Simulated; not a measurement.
# Run report: Al$_{16}$O, single-point calculation

System: Al$_{16}$O (slab, 17 atoms in the cell).
Method: DFT, PBE, plane waves, PAW, PAW set soft_1, no spin polarisation.

The structure derives from an entry of the Crystallography Open Database. Figures and captions count atoms from 1; the log counts them from 0 in places.

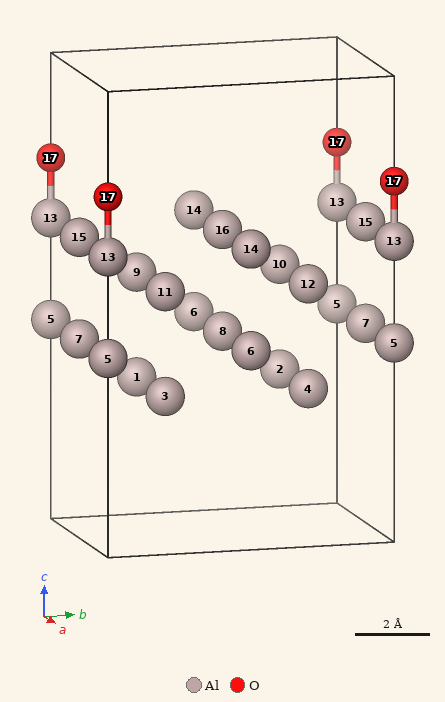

*The structure (ball-and-stick view of the cell of the calculation, with the vacuum cut short, seen slightly off an axis; atoms are numbered from 1 in the order of the input).*

## The input
```yaml
crystal:
  lattice:
    - [5.7135165838, 0.0, 0.0]
    - [0.0, 8.0801326416, 0.0]
    - [0.0, 0.0, 19.7432786844]
  atoms:
    - { symbol: Al, position: [0.25, 0.25, 0.2026005946] }
    - { symbol: Al, position: [0.25, 0.75, 0.2026005946] }
    - { symbol: Al, position: [0.75, 0.25, 0.2026005946] }
    - { symbol: Al, position: [0.75, 0.75, 0.2026005946] }
    - { symbol: Al, position: [0.0, 0.0, 0.2749482107] }
    - { symbol: Al, position: [0.0, 0.5, 0.2749482107] }
    - { symbol: Al, position: [0.5, 0.0, 0.2749482107] }
    - { symbol: Al, position: [0.5, 0.5, 0.2749482107] }
    - { symbol: Al, position: [0.25, 0.25, 0.349546641] }
    - { symbol: Al, position: [0.25, 0.75, 0.349546641] }
    - { symbol: Al, position: [0.75, 0.25, 0.349546641] }
    - { symbol: Al, position: [0.75, 0.75, 0.349546641] }
    - { symbol: Al, position: [0.0, 0.0, 0.4175232906] }
    - { symbol: Al, position: [0.0, 0.5, 0.4175232906] }
    - { symbol: Al, position: [0.5, 0.0, 0.4175232906] }
    - { symbol: Al, position: [0.5, 0.5, 0.4175232906] }
    - { symbol: O, position: [0.0, 0.0, 0.5016998779] }
basis:
  ecutwfc: 420
kpoints:
  mp_grid: { grid: [5, 4, 1], shift: [0.5, 0.5, 0.0] }
hamiltonian:
  xc: pbe
  pseudopotentials: { kind: paw, paw: { folder: soft_1 } }
scf:
  occupations: { method: gaussian, width: 0.1 }
output:
  forces: true
  eigenvalues: true
efield:
  axis: 3
  dipole_correction: true
  ramp_width: 0.04
```

Machine: 2 threads of Arm Neoverse N1, 98 GiB of memory available, shared host.

Launched with:
```bash
dft run input.yaml --threads 2 --pin off --max-ram 6144MiB --backend cpu --events-out ev --progress --plain --runs-dir out
```

## The program's output
```
Engine: dft, aarch64-unknown-linux-gnu
Pseudopotentials: kind: paw
Pseudopotential: Al, paw, valence charge 3, recommended cutoff 420 eV (normal), [file]
Pseudopotential: O, paw, valence charge 6, recommended cutoff 420 eV (normal), [file]
Functional definition: PBE
  parameter kappa = 0.804
  parameter beta = 0.06672455060314922
  exchange = pbe_x(kappa = kappa, mu = beta*pi^2/3)
  correlation = pbe_c(beta = beta)
Crystal: 17 atoms, lattice volume = 911.468 Å³
Basis set: ecut = 420 eV, 17897 PW (Γ), exchange–correlation on 80×120×270 points (8 copies of the dense FFT grid, shifted against one another)
Bands: 44, of which v1, the nominal top of the filled ones, is band 27 counted from 1 (26 counted from 0)
Symmetry: 4 space group operations
Space group: Pmm2 (ITA 25), of the structure as read, at distance tolerance 9.7e-5 Å
k-points: 6 of 20
Non-local potential: Al, projectors of the file, l = 0: 2, l = 1: 2, l = 2: 1
Non-local potential: O, projectors of the file, l = 0: 2, l = 1: 2, l = 2: 1
PAW form: soft (Blöchl's): semilocal exchange-correlation on the pseudo side does not see the compensation charge
PAW one-centre angular grid: Al, 110 points (default); XC on 64 Gauss nodes
PAW one-centre angular grid: O, 110 points (default); XC on 64 Gauss nodes
Initial density: superposition of atomic densities (neutral atoms: chi_scale 0, normalization atom)
Initial wavefunctions: pseudopotential atomic-orbital guess
Functional: x = pbe(κ = 0.804, μ = 0.2195149727645171), c = pbe(β = 0.06672455060314922)
SCF iter   1: F=—  HF=-9167.194282 eV  |F-HF|=—  |Δ(HF+E_count)|=         —  Δρ=3.74e-2  dr2=2.97e1  ethr=3.10e-3  p=-0.000 e·Å  D=-5.20e-8 V/Å  ΔV_dip=0.00 eV  dr2_dipole=3.73e0  V_vac-E_F(+/−)=6.48/6.48 eV  ⟨swp⟩=10.5  Hψ=1676  notcnv=0
efield: sawtooth ramp at fractional position 0.8322 (placed from the atoms, in the widest stretch of the axis that holds none; the zero of the levels goes with the place), width 0.0400; the density the first Hamiltonian is built on has a dipole p = -0.000 e·Å; the dipole correction subtracts the counter field D = -5.20e-8 V/Å, which shifts the + side's vacuum level by +0.00 eV against the − side's; the planar-averaged density in the ramp window peaks in size at 1.3e-7 e/Å³
preconditioner: auto → LDOS  [metal: Δε(μ)=0.018 eV  Ē_g=6.374 eV  σ=0.100 eV  W_gap=0.10  n_scr=84 (ndim 8)  ℏωp=8.9 eV  f_vac=0.514  D(μ)=14.54/eV (n_scr^D=84)  β→1.0]
SCF iter   2: F=—  HF=-9166.864195 eV  |F-HF|=—  |Δ(HF+E_count)|=   3.30e-1  Δρ=8.91e-2  dr2=1.62e2  ethr=3.10e-3  p=-0.423 e·Å  D=-8.40e-2 V/Å  ΔV_dip=1.66 eV  dr2_dipole=2.16e1  V_vac-E_F(+/−)=5.70/4.05 eV  ⟨swp⟩=4.8  Hψ=806  notcnv=0  defer=47  recentre
SCF iter   3: F=—  HF=-9163.340869 eV  |F-HF|=—  |Δ(HF+E_count)|=    3.52e0  Δρ=2.43e-2  dr2=1.27e1  ethr=3.10e-3  p=-0.121 e·Å  D=-2.41e-2 V/Å  ΔV_dip=0.48 eV  dr2_dipole=2.28e0  V_vac-E_F(+/−)=5.95/5.47 eV  ⟨swp⟩=3.8  Hψ=759  notcnv=0  defer=47
SCF iter   4: F=—  HF=-9161.330289 eV  |F-HF|=—  |Δ(HF+E_count)|=    2.01e0  Δρ=1.09e-2  dr2=3.19e0  ethr=3.10e-3  p=-0.297 e·Å  D=-5.90e-2 V/Å  ΔV_dip=1.17 eV  dr2_dipole=5.76e-1  V_vac-E_F(+/−)=5.55/4.39 eV  ⟨swp⟩=2.0  Hψ=519  notcnv=0  defer=57
SCF iter   5: F=—  HF=-9160.981893 eV  |F-HF|=—  |Δ(HF+E_count)|=   3.48e-1  Δρ=5.51e-3  dr2=8.99e-1  ethr=3.10e-3  p=-0.381 e·Å  D=-7.57e-2 V/Å  ΔV_dip=1.49 eV  dr2_dipole=1.60e-1  V_vac-E_F(+/−)=5.76/4.26 eV  ⟨swp⟩=1.2  Hψ=295  notcnv=0  defer=57
SCF iter   6: F=—  HF=-9160.877721 eV  |F-HF|=—  |Δ(HF+E_count)|=   1.04e-1  Δρ=8.77e-4  dr2=1.72e-2  ethr=1.66e-3  p=-0.460 e·Å  D=-9.13e-2 V/Å  ΔV_dip=1.80 eV  dr2_dipole=9.70e-4  V_vac-E_F(+/−)=6.02/4.21 eV  ⟨swp⟩=1.8  Hψ=240  notcnv=0  defer=57
SCF iter   7: F=—  HF=-9160.878588 eV  |F-HF|=—  |Δ(HF+E_count)|=   8.67e-4  Δρ=6.91e-4  dr2=1.43e-2  ethr=3.18e-5  p=-0.475 e·Å  D=-9.42e-2 V/Å  ΔV_dip=1.86 eV  dr2_dipole=1.74e-3  V_vac-E_F(+/−)=6.08/4.22 eV  ⟨swp⟩=2.2  Hψ=454  notcnv=0  defer=57
SCF iter   8: F=—  HF=-9160.877549 eV  |F-HF|=—  |Δ(HF+E_count)|=   1.04e-3  Δρ=2.95e-4  dr2=2.67e-3  ethr=2.65e-5  p=-0.472 e·Å  D=-9.38e-2 V/Å  ΔV_dip=1.85 eV  dr2_dipole=3.96e-4  V_vac-E_F(+/−)=6.06/4.21 eV  ⟨swp⟩=1.0  Hψ=207  notcnv=0  defer=57
SCF iter   9: F=—  HF=-9160.877309 eV  |F-HF|=—  |Δ(HF+E_count)|=   2.40e-4  Δρ=5.03e-5  dr2=8.17e-5  ethr=4.94e-6  p=-0.470 e·Å  D=-9.33e-2 V/Å  ΔV_dip=1.84 eV  dr2_dipole=1.61e-5  V_vac-E_F(+/−)=6.05/4.21 eV  ⟨swp⟩=1.8  Hψ=227  notcnv=0  defer=57
SCF iter  10: F=—  HF=-9160.877089 eV  |F-HF|=—  |Δ(HF+E_count)|=   2.21e-4  Δρ=1.89e-5  dr2=5.87e-6  ethr=1.51e-7  p=-0.469 e·Å  D=-9.31e-2 V/Å  ΔV_dip=1.84 eV  dr2_dipole=3.93e-7  V_vac-E_F(+/−)=6.05/4.21 eV  ⟨swp⟩=2.0  Hψ=369  notcnv=0  defer=57
SCF iter  11: F=—  HF=-9160.877089 eV  |F-HF|=—  |Δ(HF+E_count)|=   4.41e-7  Δρ=2.25e-6  dr2=1.46e-7  ethr=1.09e-8  p=-0.469 e·Å  D=-9.31e-2 V/Å  ΔV_dip=1.84 eV  dr2_dipole=2.05e-10  V_vac-E_F(+/−)=6.05/4.21 eV  ⟨swp⟩=2.2  Hψ=298  notcnv=0  defer=57
SCF iter  12: F=—  HF=-9160.877089 eV  |F-HF|=—  |Δ(HF+E_count)|=   5.59e-8  Δρ=3.78e-6  dr2=2.83e-7  ethr=1.85e-10  p=-0.469 e·Å  D=-9.31e-2 V/Å  ΔV_dip=1.84 eV  dr2_dipole=4.79e-8  V_vac-E_F(+/−)=6.05/4.21 eV  ⟨swp⟩=22.0  Hψ=2067  notcnv=0
SCF iter  13: F=-9160.877089 eV  HF=-9160.877089 eV  |F-HF|=6.71e-10  |Δ(HF+E_count)|=   1.57e-8  Δρ=2.21e-7  dr2=1.06e-9  ethr=1.85e-10  p=-0.469 e·Å  D=-9.31e-2 V/Å  ΔV_dip=1.84 eV  dr2_dipole=2.75e-10  V_vac-E_F(+/−)=6.05/4.21 eV  ⟨swp⟩=3.2  Hψ=846  notcnv=0
SCF 1 converged in 13 iterations: F = -9160.877089 eV  dr2 = 1.06e-9
  greatest PAW one-centre occupation: 0.876 electrons in one spin orbital (limit 2), on the O atom at site 16 (counted from 0), in its partial waves of l = 0
```

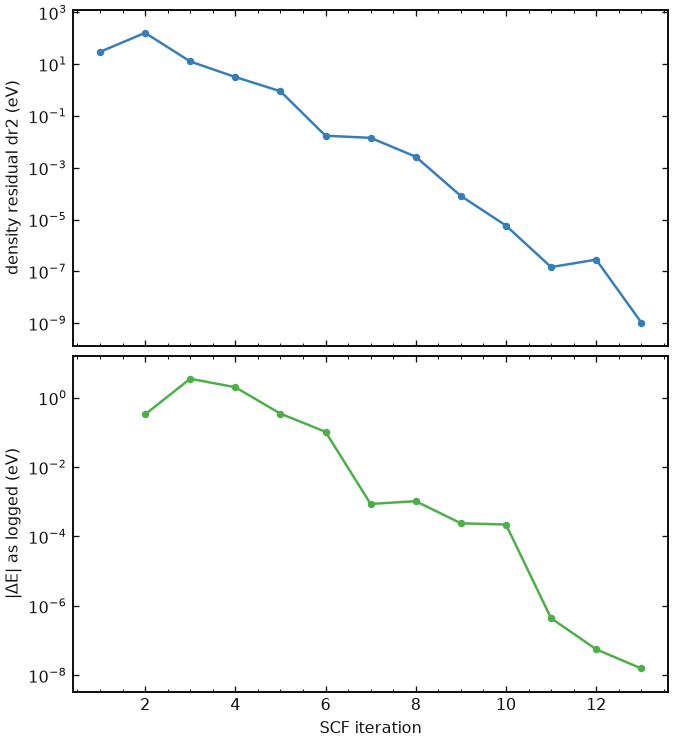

*Convergence of the self-consistent field: density residual dr2 and size of the energy change against the SCF iteration.*

The residual comes down, with one marked jump up, by a factor of about 5, at step 2.

```
SCF converged after 13 iterations
Free energy (F): -9160.877089 eV
Harris-Foulkes:  -9160.877089 eV  (|F-HF|=6.71e-10)
Internal energy: -9160.842172 eV  (E = F + TS)
E sigma→0 (E₀):  -9160.859631 eV
Entropy (-TS):   -0.034917 eV (-2.054 meV/atom)
Fermi energy:    -1.226233 eV
Dipole field:    D = -0.093093 V/Å  (p = -0.468917 e·Å, saw-weighted, corrected)
Work function:   Φ+ = 6.0518 eV   Φ− = 4.2138 eV
Levels:          The Fermi level and band energies are counted from a zero that moves with the ramp; work functions are not
--- Per-component energies (eV) ---
  E_band       = -289.777442
  E_kinetic    = 500.273305
  E_local      = -8553.573793  (includes V_loc(G=0)·N_el)
  E_nonlocal   = 214.868540
  E_hartree    = 4091.804957
  E_xc         = -657.949620
  E_vxc        = -535.382664  (∫ρ·V_xc dr)
  E_paw        = -7671.693732  (= ΣΔE_a)
  E_vpaw       = -97.648993  (= ΣTr[D̂ρ^β])
  E_aug_tail   = 0.000705  (compensation charges beyond the density's cutoff)
  E_efield     = 0.021826  (sawtooth field / dipole correction)
  E_vefield    = -1.923863  (∫n·V_field dr)
  E_ewald      = 2915.405639
  E_smearing   = -0.034917  (= −TS)
  E_closure    = 0.000000  (closes the sum)
  Σ components = -9160.877089   (vs F -9160.877089, Δ=0.00e0)
--- Forces (eV/Å), atoms counted from 1 ---
  atom   1  Al    -0.06415345    -0.00491762     0.08712407
  atom   2  Al    -0.06415345     0.00491762     0.08712407
  atom   3  Al     0.06415345    -0.00491762     0.08712407
  atom   4  Al     0.06415345     0.00491762     0.08712407
  atom   5  Al     0.00000000     0.00000000    -0.38113750
  atom   6  Al     0.00000000     0.00000000    -0.22552416
  atom   7  Al     0.00000000     0.00000000    -0.42441374
  atom   8  Al     0.00000000     0.00000000    -0.20452860
  atom   9  Al    -0.00612932     0.06607412    -0.01735031
  atom  10  Al    -0.00612932    -0.06607412    -0.01735031
  atom  11  Al     0.00612932     0.06607412    -0.01735031
  atom  12  Al     0.00612932    -0.06607412    -0.01735031
  atom  13  Al     0.00000000     0.00000000     0.18619595
  atom  14  Al     0.00000000     0.00000000     0.17095506
  atom  15  Al     0.00000000     0.00000000     0.47647995
  atom  16  Al     0.00000000     0.00000000     0.16329590
  atom  17  O      0.00000000     0.00000000    -0.04040411
  max |Σ_I F_I| component: 1.38e-5 eV/Å
--- Band table (eV; the first three rows and the last of 6) ---
  k-point 0: bands = ["-17.3249", "-11.2921", "-9.6289", "-8.7889", "-8.5440", "-7.7442", "-7.1166", "-6.1331", "-6.1146", "-6.0391", "-5.3938", "-5.2542", "-5.0937", "-4.4275", "-3.7834", "-3.7593", "-3.7277", "-3.6415", "-3.4208", "-3.1837", "-2.9775", "-2.6711", "-2.3339", "-2.1992", "-1.9299", "-1.6091", "-1.3508", "-1.2370", "-1.1059", "-0.7832", "-0.3790", "-0.1619", "-0.0709", "0.2867", "0.6512", "0.6887", "1.1886", "1.2393", "1.5605", "1.6652", "1.9462", "2.1307", "2.2936", "2.3861"]
  k-point 1: bands = ["-17.3249", "-11.0130", "-10.4560", "-8.5272", "-8.0237", "-7.4711", "-7.0630", "-6.9293", "-5.7728", "-5.5073", "-5.2797", "-5.2414", "-5.0869", "-4.9978", "-4.5774", "-4.0854", "-3.5702", "-3.4886", "-3.1317", "-3.0463", "-3.0000", "-2.3114", "-2.2355", "-2.2032", "-2.0246", "-1.9528", "-1.6299", "-1.5220", "-0.8563", "-0.5257", "-0.4351", "-0.0752", "0.0145", "0.4743", "0.5646", "0.8494", "1.0186", "1.0588", "1.2113", "1.3931", "1.6156", "2.1527", "2.4672", "2.8452"]
  k-point 2: bands = ["-17.3239", "-10.9332", "-9.2744", "-9.1513", "-8.4362", "-8.1934", "-7.5130", "-6.7757", "-6.6843", "-6.4516", "-5.7745", "-5.0928", "-5.0226", "-4.1191", "-3.9566", "-3.5798", "-3.5013", "-3.4243", "-2.9992", "-2.5065", "-2.4279", "-2.2425", "-2.1128", "-1.7146", "-1.6187", "-1.4800", "-1.2189", "-1.0560", "-0.8903", "-0.7779", "-0.6199", "0.1764", "0.3525", "0.5238", "0.7657", "0.9570", "0.9759", "1.1052", "1.2469", "1.7178", "1.9041", "2.2023", "2.3064", "2.6363"]
  k-point 5: bands = ["-17.3232", "-9.9588", "-9.9222", "-9.4054", "-9.3700", "-7.5166", "-7.4337", "-7.0317", "-6.9267", "-6.0249", "-6.0084", "-4.4865", "-4.4763", "-4.3246", "-4.2210", "-4.2180", "-4.1471", "-3.1955", "-3.0948", "-2.6235", "-2.4238", "-2.3091", "-1.9543", "-1.5992", "-1.5131", "-1.4938", "-1.1298", "-0.9920", "-0.6290", "-0.6121", "-0.4900", "0.1801", "0.8615", "1.0597", "1.0602", "1.2015", "1.4976", "1.7383", "1.8206", "2.0287", "2.1378", "2.1545", "2.2094", "2.2549"]
```

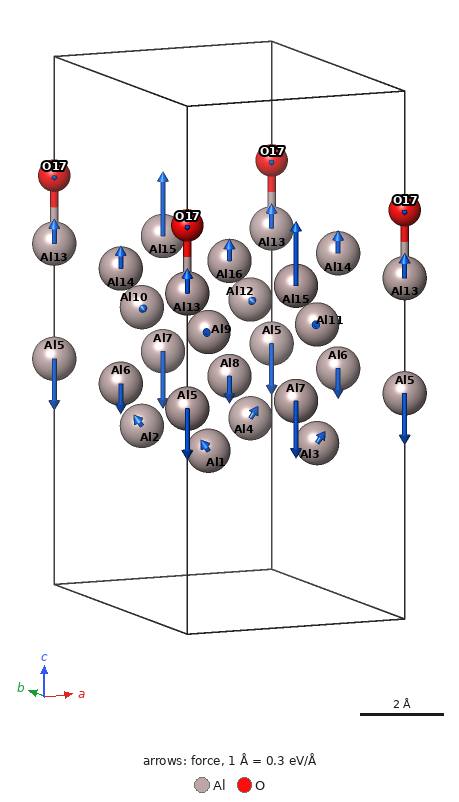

*Forces on the atoms as blue arrows (ball-and-stick view of the cell of the calculation, with the vacuum cut short, seen slightly off an axis; atoms are numbered from 1 in the order of the input).*

The largest act on Al15 (0.48 eV/Å); Al7 (0.42 eV/Å); Al5 (0.38 eV/Å); Al6 (0.23 eV/Å), among others. The geometry is not a stationary point of this energy.

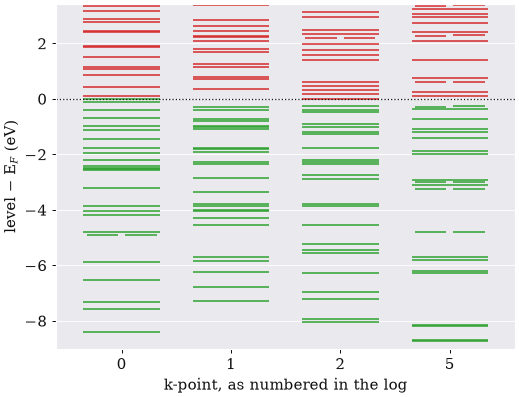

*Kohn–Sham levels near the Fermi level (dotted) at the few k-points that the log prints; levels within 0.02 eV of each other stand side by side.*

The system is metallic on the full mesh.

## Summary

- outcome: converged
- electrons treated: 54
- free energy: −9160.8771 eV
- Fermi energy: −1.226 eV
- gap on the k-point mesh: none (metallic)
- largest force (length of the vector): 0.476 eV/Å
- wall time: 30 s (CPU time 58 s)
- peak memory: 0.95 GiB

## Notes

Settings chosen away from the usual ones: kpoints.mp_grid.shift set to [0.5, 0.5, 0.0].
